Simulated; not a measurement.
# Vibrational spectrum of crystalline CaO

Lime (CaO), cubic, space group Fm3̄m (No. 225), a = 4.708 Å. Frequencies computed with LDA from displaced atoms in supercells that cover a 6 × 6 × 6 mesh of wavevectors (a plane-wave cutoff of 420 eV and 6 × 6 × 6 k-points for the unit cell), at the computed lattice constants. The density of states beside it is slightly smoothed.

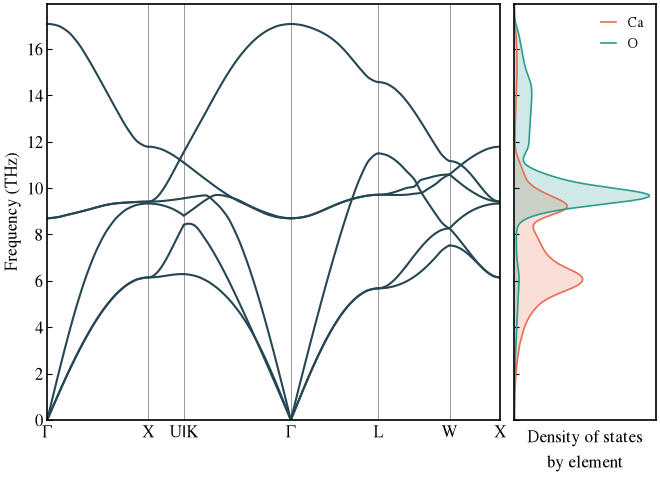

**Which of the acoustic branches coincide along a line from Γ?** Along Γ–X, for example, the two lowest branches coincide: they are the transverse acoustic pair, which reaches 6.15 THz at X.

**How many atoms does the primitive cell hold, judging by the number of branches?** Two: there are 6 branches, three for each atom.

**What do the slopes of the acoustic branches at Γ tell?** The slopes of the acoustic branches next to Γ give speeds of sound towards X of 4.7 km/s for the two transverse waves and 8.4 km/s for the longitudinal one.

**What is the highest frequency on the path, in THz and in cm⁻¹?** 17.08 THz, which is 570 cm⁻¹.

In the lowest 30 % of the frequency range Ca has 82 % of the density of states, in the highest quarter O has 85 %. The LO–TO splitting is included. It puts the highest mode at Γ, approached from X, at 17.08 THz; without it all modes there would lie at 8.70 THz or below.

Run time: 19 min on 4 threads of Arm Neoverse V1, shared host (finite-displacement phonons and thermal conductivity, LDA, CaO, 2 atoms in the unit cell, k-mesh 6×6×6, cutoff 420 eV, q-mesh 6×6×6, third-order supercell 3×3×3, dense mesh 23×23×23).
